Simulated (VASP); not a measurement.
# Neighbours in BN, shell by shell

Qingsongite (BN) (space group F4̄3m, No. 216), with a = 3.588 Å. This is the relaxed structure, by PBEsol in VASP.

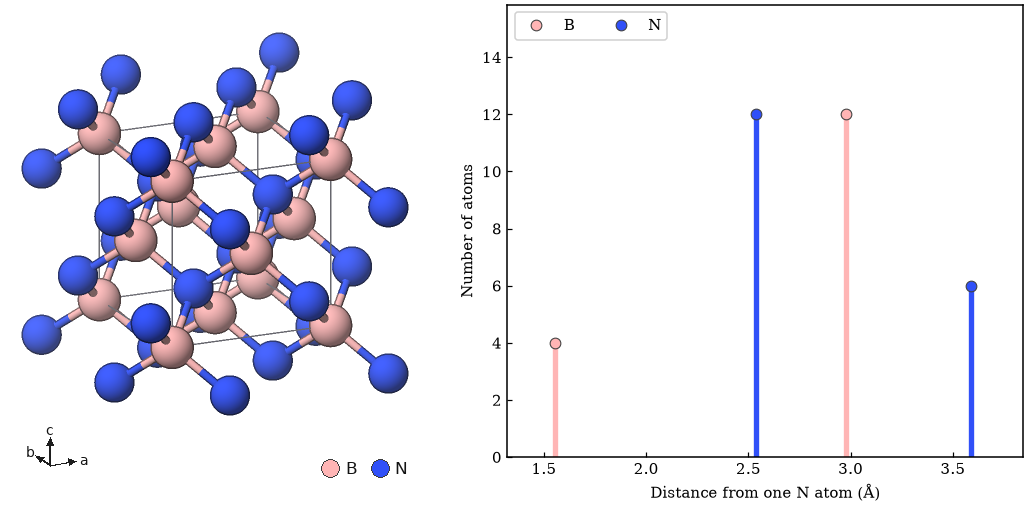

Counting outward from one N, the atoms come in shells: 4 B at 1.55 Å, 12 N at 2.54 Å, 12 B at 2.98 Å and 6 N at 3.59 Å. These are the distances at which a pair distribution function of the crystal peaks. The nearest other N atoms lie 2.54 Å away, 1.63 times as far as the first shell.

| distance (Å) | element | atoms |
| --- | --- | --- |
| 1.554 | B | 4 |
| 2.537 | N | 12 |
| 2.975 | B | 12 |
| 3.588 | N | 6 |

The run (VASP, cell relaxation, PBEsol, BN, 2 atoms, k-mesh 10×10×10, cutoff 400 eV) took 5.2 s on 4 MPI ranks of Intel Xeon Platinum 8375C at 2.90GHz (Ice Lake), shared host.
